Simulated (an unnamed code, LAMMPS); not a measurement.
## Relaxing glassy 46SiO2-16Al2O3-16BaO-16Li2O-5Sc2O3 (mol %) (121 atoms)

How does glassy 46SiO2-16Al2O3-16BaO-16Li2O-5Sc2O3 (mol %) (121 atoms) relax, and what do bonds, charges and levels look like afterwards?

Method: Kohn-Sham DFT, PBE, PAW (set soft_2), plane waves, in the unnamed code.

### Step 1. The structure

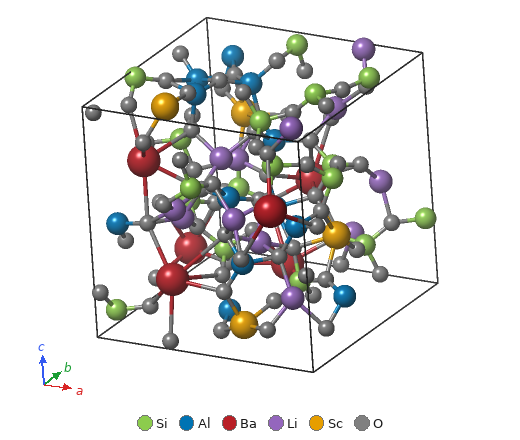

Start, viewed slightly off an axis; silicon green, aluminium blue, barium red, lithium purple, scandium orange, oxygen grey. Bonds to atoms that aren't drawn are left out. Some periodic images of atoms are drawn too.

The cell holds 121 atoms: 17 Si, 12 Al, 6 Ba, 12 Li, 4 Sc and 70 O. Its edges and angles: a = 11.676 Å, b = 11.676 Å, c = 11.676 Å, α = 90.0°, β = 90.0°, γ = 90.0°. 121 atoms (17 Si, 12 Al, 6 Ba, 12 Li, 4 Sc, 70 O) placed at random at 3.16 g/cm³, melted at 4000 K for 10 ps at fixed volume with the Morse and Coulomb pair potential with partial charges (Pedone, Malavasi, Menziani, Cormack and Segre, J. Phys. Chem. B 110, 11780 (2006)). Quenched from 4000 K to 300 K at 1000 K/ps and fixed volume, held 10 ps at zero pressure, then minimised at fixed cell.

Limits known from the start: The quench rate of 1000 K/ps is orders of magnitude faster than experiment, which tends to freeze in extra defects. The starting topology of bonds comes from the classical model. Only the Γ point is sampled, in a cell whose shortest periodic width is 12 Å. The levels lack spin–orbit coupling, which is large for the heavy elements here.

### Step 2. How the cell was made

A classical potential supplies the starting structure, since it reaches far longer times than DFT.

This step: classical MD, Morse and Coulomb pair potential with partial charges (Pedone, Malavasi, Menziani, Cormack and Segre, J. Phys. Chem. B 110, 11780 (2006)) (LAMMPS 22 Jul 2025 - Update 4).

The input, in.lmp:

```
# melt-quench of Si17Al12Ba6Li12Sc4O70
units metal
atom_style charge
boundary p p p
region box block 0 11.6490 0 11.6490 0 11.6490
create_box 6 box
mass 1 28.0850   # Si
mass 2 26.9815   # Al
mass 3 137.3270   # Ba
mass 4 6.9400   # Li
mass 5 44.9559   # Sc
mass 6 15.9990   # O
create_atoms 1 random 17 200049 NULL overlap 1.5 maxtry 2000
create_atoms 2 random 12 200056 NULL overlap 1.5 maxtry 2000
create_atoms 3 random 6 200063 NULL overlap 1.5 maxtry 2000
create_atoms 4 random 12 200070 NULL overlap 1.5 maxtry 2000
create_atoms 5 random 4 200077 NULL overlap 1.5 maxtry 2000
create_atoms 6 random 70 200084 NULL overlap 1.5 maxtry 2000
pair_style hybrid/overlay pedone 5.5 coul/long 8.0
pair_coeff * * coul/long
pair_coeff 1 6 pedone 0.340554 2.006700 2.100000 1   # Si-O
pair_coeff 2 6 pedone 0.361581 1.900442 2.164818 0.9   # Al-O
pair_coeff 3 6 pedone 0.065011 1.547596 3.393410 5   # Ba-O
pair_coeff 4 6 pedone 0.001114 3.429506 2.681360 1   # Li-O
pair_coeff 5 6 pedone 0.000333 3.144445 3.200000 2.6   # Sc-O
pair_coeff 6 6 pedone 0.042395 1.379316 3.618701 22   # O-O
set type 1 charge 2.4
set type 2 charge 1.8
set type 3 charge 1.2
set type 4 charge 0.6
set type 5 charge 1.8
set type 6 charge -1.2
kspace_style pppm 1.0e-4
neigh_modify delay 0 every 1 check yes
# [... 22 lines left out ...]
thermo 1666
fix md all npt temp 300 300 0.2 iso 0 0 2
run 5000 post no
unfix md
thermo 100
min_style cg
minimize 0 1e-3 2000 20000
write_dump all custom glass.dump id type xs ys zs modify sort id
```

Started as:

```console
lmp -in in.lmp -log none -nocite
```

Numbers of over 12 decimals in the logs are rounded to 6 here.

Log:

```text
LAMMPS (22 Jul 2025 - Update 4)
Created orthogonal box = (0 0 0) to (11.649 11.649 11.649)
Created 17 atoms
Created 12 atoms
Created 6 atoms
Created 12 atoms
Created 4 atoms
Created 70 atoms
PPPM initialization ...
  G vector (1/distance) = 0.37613258
  grid = 12 12 12
  estimated relative force accuracy = 7.0068951e-05
   Step          Time           Temp          PotEng         Press         Density
         0   0              0             -1.1753463      807404.58      3.1600395
        93   0.186          0             -12.971447     -13666.643      3.1600395
Minimization stats:
  Stopping criterion = energy tolerance
  Energy initial, next-to-last, final =
      -1.1753462799436  -12.9701671851121  -12.9714468132582
  Force two-norm initial, final = 338.66629 2.5563718
  Iterations, force evaluations = 93 122
   Step          Time           Temp          PotEng         Press         Density
[... 12 lines left out ...]
[... 1 line left out ...]
   Step          Time           Temp          PotEng         Press         Density
[... 12 lines left out ...]
   Step          Time           Temp          PotEng         Press         Density
[... 3 lines left out ...]
     11662   23.324         294.91904     -13.010808      4025.5233      3.1765062
     12850   25.7           302.89102     -13.006781     -325.39651      3.1381569
   Step          Time           Temp          PotEng         Press         Density
     12850   25.7           302.89102     -13.006781     -325.17765      3.1381569
     12868   25.736         302.89102     -13.044766     -5550.2535      3.1381569
Minimization stats:
  Stopping criterion = linesearch alpha is zero
  Energy initial, next-to-last, final =
     -13.0067810892163  -13.0447663159293  -13.0447663159293
  Force two-norm initial, final = 13.199492 0.55699063
  Iterations, force evaluations = 18 67
```

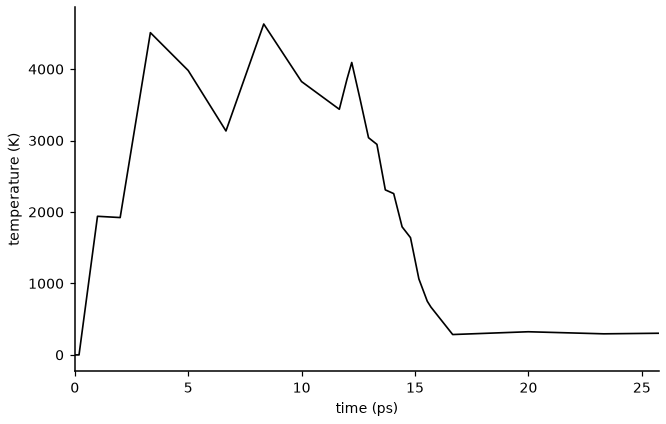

Temperature, plotted against time.

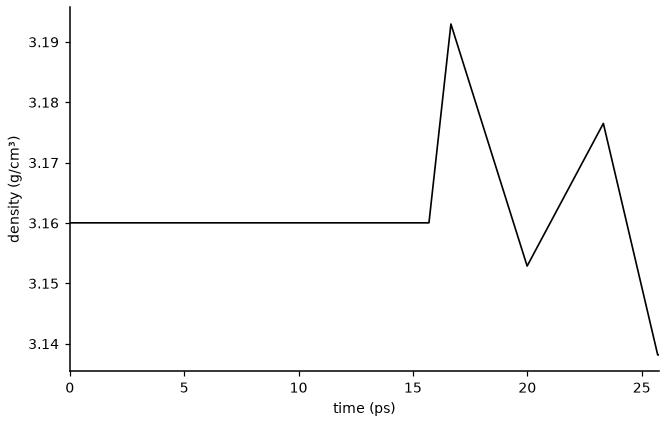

Density, plotted against time.

### Step 3. Single point at the start

The forces at the start show how far the geometry lies from a minimum of this functional.

The input, input.yaml:

```yaml
crystal:
  lattice:
    - [11.67601, 0.0, 0.0]
    - [0.0, 11.67601, 0.0]
    - [0.0, 0.0, 11.67601]
  atoms:
    - { symbol: Si, position: [0.5458, 0.46646, 0.8399] }
    - { symbol: Si, position: [0.76476, 0.54149, 0.9615] }
    - { symbol: Si, position: [0.99586, 0.9456, 0.30159] }
    - { symbol: Si, position: [0.8019, 0.78445, 0.21932] }
    - { symbol: Si, position: [0.87016, 0.79135, 0.95215] }
    - { symbol: Si, position: [0.03291, 0.10707, 0.08306] }
    - { symbol: Si, position: [0.70646, 0.42355, 0.18554] }
    - { symbol: Si, position: [0.73551, 0.68642, 0.59332] }
    - { symbol: Si, position: [0.86728, 0.46296, 0.64266] }
    - { symbol: Si, position: [0.33452, 0.47603, 0.25221] }
    - { symbol: Si, position: [0.46311, 0.03248, 0.70499] }
    - { symbol: Si, position: [0.21864, 0.80013, 0.3711] }
    - { symbol: Si, position: [0.44299, 0.95425, 0.96617] }
    - { symbol: Si, position: [0.12242, 0.53839, 0.6708] }
    - { symbol: Si, position: [0.14269, 0.54137, 0.40466] }
    - { symbol: Si, position: [0.00412, 0.41575, 0.96702] }
    - { symbol: Si, position: [0.70389, 0.27758, 0.74485] }
    - { symbol: Al, position: [0.54758, 0.53649, 0.43894] }
    - { symbol: Al, position: [0.02729, 0.16769, 0.43245] }
    - { symbol: Al, position: [0.11777, 0.98785, 0.85451] }
    - { symbol: Al, position: [0.48638, 0.27937, 0.57074] }
    - { symbol: Al, position: [0.3324, 0.76179, 0.85633] }
    - { symbol: Al, position: [0.11566, 0.70651, 0.86158] }
    - { symbol: Al, position: [0.96978, 0.32901, 0.19832] }
    - { symbol: Al, position: [0.80155, 0.26797, 0.49842] }
    - { symbol: Al, position: [0.62362, 0.12851, 0.36524] }
    - { symbol: Al, position: [0.48505, 0.66326, 0.67111] }
    - { symbol: Al, position: [0.40943, 0.35764, 0.04231] }
    - { symbol: Al, position: [0.23233, 0.49176, 0.9001] }
    - { symbol: Ba, position: [0.12445, 0.2417, 0.692] }
    - { symbol: Ba, position: [0.49639, 0.68276, 0.13308] }
    - { symbol: Ba, position: [0.84304, 0.00921, 0.6715] }
    [... 83 atom lines left out ...]
    - { symbol: O, position: [0.66393, 0.52682, 0.87305] }
    - { symbol: O, position: [0.03887, 0.41763, 0.10189] }
    - { symbol: O, position: [0.18718, 0.66407, 0.35541] }
    - { symbol: O, position: [0.17176, 0.54481, 0.541] }
    - { symbol: O, position: [0.22656, 0.45022, 0.34084] }
    - { symbol: O, position: [0.33384, 0.83878, 0.31618] }
kpoints:
  mp_grid: { grid: [1, 1, 1] }
hamiltonian:
  xc: pbe
scf:
  occupations: { method: fixed }
output:
  forces: true
  stress: true
  populations: intrinsic
  dos:
    method: { smearing: { sigma: 0.08 } }
    de: 0.1
    projected: { site_lists: { Al: [Al], Ba: [Ba], Li: [Li], O: [O], Sc: [Sc] } }
  eigenvalues: true
```

Started as:

```console
dft run input.yaml --threads 4 --pin off --max-ram 8192MiB --backend cpu --events-out ev --progress --plain --runs-dir out
```

Log:

```text
Engine: dft, aarch64-unknown-linux-gnu
Pseudopotentials: kind: paw
Pseudopotential: Si, paw, valence charge 4, recommended cutoff 420 eV (normal), Si.paw
Pseudopotential: Al, paw, valence charge 3, recommended cutoff 420 eV (normal), Al.paw
Pseudopotential: Ba, paw, valence charge 10, recommended cutoff 420 eV (normal), Ba.paw
Pseudopotential: Li, paw, valence charge 3, recommended cutoff 420 eV (normal), Li.paw
Pseudopotential: Sc, paw, valence charge 11, recommended cutoff 420 eV (normal), Sc.paw
Pseudopotential: O, paw, valence charge 6, recommended cutoff 420 eV (normal), O.paw
[... 5 lines on functional and potentials left out ...]
Crystal: 121 atoms, lattice volume = 1591.781 Å³
Basis set: ecut = 420 eV, 31103 PW (Γ), exchange–correlation on 160×160×160 points (8 copies of the dense FFT grid, shifted against one another)
Bands: 453, of which v1, the nominal top of the filled ones, is band 332 counted from 1 (331 counted from 0)
Symmetry: 1 space group operations
Space group: P1 (ITA 1), of the structure as read, at distance tolerance 1.2e-4 Å
k-points: 1
[... 13 lines on functional and potentials left out ...]
Initial density: superposition of atomic densities (neutral atoms: chi_scale 0, normalization atom), corrected by the library's trained network
Initial wavefunctions: pseudopotential atomic-orbital guess
Functional: x = pbe(κ = 0.804, μ = 0.219515), c = pbe(β = 0.066725)
SCF iter   1: F=—  HF=-103828.800142 eV  |F-HF|=—  |Δ(HF+E_count)|=         —  Δρ=2.35e-3  dr2=1.21e-1  ethr=1.77e-3  ⟨swp⟩=5.0  Hψ=1632  notcnv=0  defer=115
preconditioner: auto → Resta (q_TF=auto, 2.358 Å⁻¹)  ε∞=3.5  [insulator: Δε(μ)=3.432 eV  Ē_g=14.263 eV  n_scr=364 (ndim 8)  ℏωp=22.7 eV  f_vac=0.087  ε∞_Penn≈3.5]
SCF iter   2: F=—  HF=-103828.788605 eV  |F-HF|=—  |Δ(HF+E_count)|=   1.15e-2  Δρ=1.31e-3  dr2=2.99e-2  ethr=1.82e-5  ⟨swp⟩=2.0  Hψ=765  notcnv=0  defer=119
SCF iter   3: F=—  HF=-103828.789307 eV  |F-HF|=—  |Δ(HF+E_count)|=   7.03e-4  Δρ=5.83e-4  dr2=9.99e-3  ethr=4.50e-6  ⟨swp⟩=2.0  Hψ=583  notcnv=0  defer=119
SCF iter   4: F=—  HF=-103828.789575 eV  |F-HF|=—  |Δ(HF+E_count)|=   2.68e-4  Δρ=2.71e-4  dr2=1.34e-3  ethr=1.51e-6  ⟨swp⟩=2.0  Hψ=643  notcnv=0  defer=119
SCF iter   5: F=—  HF=-103828.789498 eV  |F-HF|=—  |Δ(HF+E_count)|=   7.67e-5  Δρ=1.47e-4  dr2=3.56e-4  ethr=2.01e-7  ⟨swp⟩=2.0  Hψ=641  notcnv=0  defer=115
SCF iter   6: F=—  HF=-103828.789516 eV  |F-HF|=—  |Δ(HF+E_count)|=   1.80e-5  Δρ=4.67e-5  dr2=4.22e-5  ethr=5.36e-8  ⟨swp⟩=2.0  Hψ=568  notcnv=0  defer=115
SCF iter   7: F=—  HF=-103828.788514 eV  |F-HF|=—  |Δ(HF+E_count)|=   1.00e-3  Δρ=2.64e-5  dr2=1.08e-5  ethr=6.36e-9  ⟨swp⟩=2.0  Hψ=785  notcnv=0  defer=115
SCF iter   8: F=—  HF=-103828.788516 eV  |F-HF|=—  |Δ(HF+E_count)|=   2.15e-6  Δρ=8.69e-6  dr2=1.41e-6  ethr=1.62e-9  ⟨swp⟩=2.0  Hψ=584  notcnv=0  defer=115
SCF iter   9: F=—  HF=-103828.788517 eV  |F-HF|=—  |Δ(HF+E_count)|=   1.29e-6  Δρ=4.73e-6  dr2=3.43e-7  ethr=2.12e-10  ⟨swp⟩=2.0  Hψ=655  notcnv=0  defer=115
SCF iter  10: F=-103828.788517 eV  HF=-103828.788517 eV  |F-HF|=9.49e-9  |Δ(HF+E_count)|=   9.33e-8  Δρ=1.85e-6  dr2=5.74e-8  ethr=1.51e-11  ⟨swp⟩=21.0  Hψ=3520  notcnv=0
SCF 1 converged in 10 iterations: F = -103828.788517 eV  dr2 = 5.74e-8
  greatest PAW one-centre occupation: 1.000 electrons in one spin orbital (limit 2), on the Li atom at site 37 (counted from 0), in its partial waves of l = 0
SCF converged after 10 iterations
Free energy (F): -103828.788517 eV
Harris-Foulkes:  -103828.788517 eV  (|F-HF|=9.49e-9)
Internal energy: -103828.788517 eV  (E = F + TS)
E sigma→0 (E₀):  -103828.788517 eV
Fermi energy:    5.126890 eV
--- Per-component energies (eV) ---
  E_band       = -3514.675070
  E_kinetic    = 15899.496243
  E_local      = -41793.956898  (includes V_loc(G=0)·N_el)
  E_nonlocal   = 4163.859358
  E_hartree    = 15519.401971
  E_xc         = -8227.640209
  E_vxc        = -9349.951510  (∫ρ·V_xc dr)
  E_paw        = -60872.330956  (= ΣΔE_a)
  E_vpaw       = -3473.101327  (= ΣTr[D̂ρ^β])
  E_aug_tail   = 0.177973  (compensation charges beyond the density's cutoff)
  E_ewald      = -28517.795999
  E_smearing   = -0.000000  (= −TS)
  E_closure    = -0.000000  (closes the sum)
  Σ components = -103828.788517   (vs F -103828.788517, Δ=0.00e0)
--- Forces (eV/Å), atoms counted from 1 ---
  atom   1  Si     0.80469188    -0.64497232     0.78681185
  atom   2  Si     0.34190958    -1.15800082     1.27963330
  atom   3  Si     0.96298967     0.17659587    -0.77722618
  atom   4  Si     0.88726181    -0.68438974    -1.12142640
  atom   5  Si    -0.09594447    -1.60232846     1.06102912
  atom   6  Si     0.78482074     0.13997135    -0.01315568
  atom   7  Si     0.28842579     0.22360513    -0.85824382
  atom   8  Si    -0.97448091    -1.75180114    -0.67799078
  atom   9  Si    -1.20210108     0.07708595    -0.93857433
  atom  10  Si     0.46828685     0.87479547    -0.09390625
  atom  11  Si     0.59219649    -0.00954639     0.04708478
  atom  12  Si    -0.85093866    -0.24475008     0.41176300
  atom  13  Si    -0.57701878     0.01036606    -1.15998045
  atom  14  Si    -0.81044969     0.60573889     0.38820633
[...]
atom 120  O     -0.39402313    -1.46809331     0.70932505
  atom 121  O      2.10543392     0.83799601    -1.13374107
  max |Σ_I F_I| component: 1.08e-4 eV/Å
--- Stress (GPa, compression-positive) ---
        3.929715       1.170492       0.476758
        1.170492       5.981960       0.229774
        0.476758       0.229775       5.491901
  P = ⅓ Tr σ = 5.1345 GPa (51.345 kbar)
--- Band table (eV) ---
  k-point 0: bands = ["-43.9955", "-43.9509", "-42.7659", "-42.4404", [... 437 levels ...], "13.7206", "13.7403", "13.7525", "13.7674", "13.7929", "13.8263", "13.8448", "13.8575", "13.8697", "13.8845", "13.9166", "13.9222"]
--- intrinsic populations: 121 sites ---
  site symbol       q [e]
     0     Si      2.2568
     1     Si      2.2552
     2     Si      2.2900
[...]
120      O      7.1447
  spilling = 0.000000 (of n_electrons = 664.000000)
```

Run time: 36 s. Hardware: 4 threads of Arm Neoverse V1, shared host; peak memory 2.4 GiB.

Reading the cycles: dr2 is the Hartree energy of the density residual (eV), the measure of convergence; HF is the Harris–Foulkes estimate of the energy, which meets the free energy F at convergence.

The run gave:

```
free energy                                      : -103828.7885 eV
free energy per atom                             : -858.0892 eV/atom
SCF cycles                                       : 10
pressure                                         : 5.135 GPa
r.m.s. force component                           : 0.8297 eV/Å
longest force                                    : 3.3 eV/Å
Fermi energy                                     : 5.127 eV
gap (highest filled to lowest empty level) : 3.216 eV
```

The r.m.s. force component of 0.83 eV/Å and the pressure of 5.1 GPa set the starting point.

Neighbours are counted within 2.08 Å (O-Si), 2.19 Å (O-Al), 2.38 Å (O-Li), 3.58 Å (O-Ba), 2.76 Å (O-Sc).

Length of the force by element and coordination:

```csv
element,coordination,atoms,mean length of the force (eV/Å),spread,least,most
Al,all,12,0.775,0.195,0.438,1.05
Al,4,11,0.760,0.197,0.438,1.05
Al,5,1,0.942,0,0.942,0.942
Ba,all,6,0.694,0.117,0.574,0.905
Ba,7,2,0.623,0.0077,0.616,0.631
Ba,8,1,0.905,0,0.905,0.905
Ba,9,2,0.608,0.0342,0.574,0.642
Ba,10,1,0.794,0,0.794,0.794
Li,all,12,0.416,0.143,0.186,0.691
Li,2,1,0.348,0,0.348,0.348
Li,3,6,0.431,0.148,0.186,0.669
Li,4,4,0.410,0.164,0.276,0.691
Li,5,1,0.412,0,0.412,0.412
O,all,70,1.54,0.677,0.241,3.30
O,2,13,1.30,0.702,0.241,3.11
O,3,30,1.44,0.624,0.473,2.81
O,4,22,1.78,0.656,0.871,3.30
O,5,5,1.71,0.633,0.685,2.55
Sc,all,4,1.22,0.369,0.821,1.73
Sc,5,3,1.35,0.336,0.915,1.73
Sc,6,1,0.821,0,0.821,0.821
Si,all,17,1.31,0.425,0.594,2.12
```

(Continued in part 2 of 4.)

[Logs are printed without paths, hosts, clocks, repeated set-up lines and the standing remarks that a program may print on its own settings, such as how far it seeks lower states.]

[Hosts, paths, dates, database ids (printed as entryN), source tags and the programs' standing remarks are cut or masked in the printed files.]
